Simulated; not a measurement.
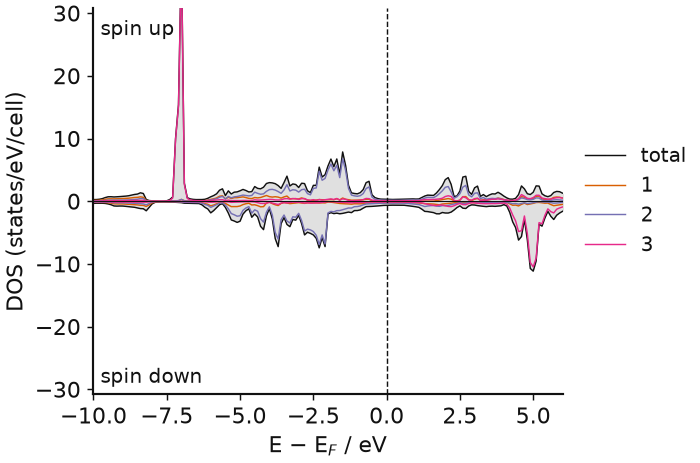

Density of states. Energies are counted from the Fermi level. The partial curves are projected on Löwdin-orthogonalised atomic shells. Spin-down states are drawn negative.

Calculation on GdCo3B2, space group P6/mmm (No. 191), 6 atoms in the cell, GdCo3B2 type; a = 5.05 Å, b = 5.05 Å, c = 3.03 Å, α = 90.00°, β = 90.00°, γ = 120.00°.

Method: DFT HSE06, scalar-relativistic, plane waves, PAW, spin-polarised, 4×4×6 k mesh, 420 eV cutoff.

Question: Assign each number in the legend. The candidates: B, Co, Gd.

Answer: 1 is B; 2 is Co; 3 is Gd.

Question: What is the density of states at the Fermi level?

Answer: It is a metal. The density of states at the Fermi level is about 0.97 per eV and cell (mean within 0.25 eV), or 0.16 per atom.

The cell is at −6 GPa in this functional. Spin-orbit coupling is left out, which matters for Gd.

Timing: the HSE06 single point behind this (6 atoms in its input) took 57 s of wall time on 8 threads of Arm Neoverse V1, with a peak memory of 2 GiB. The host was shared, and the program was a development build.
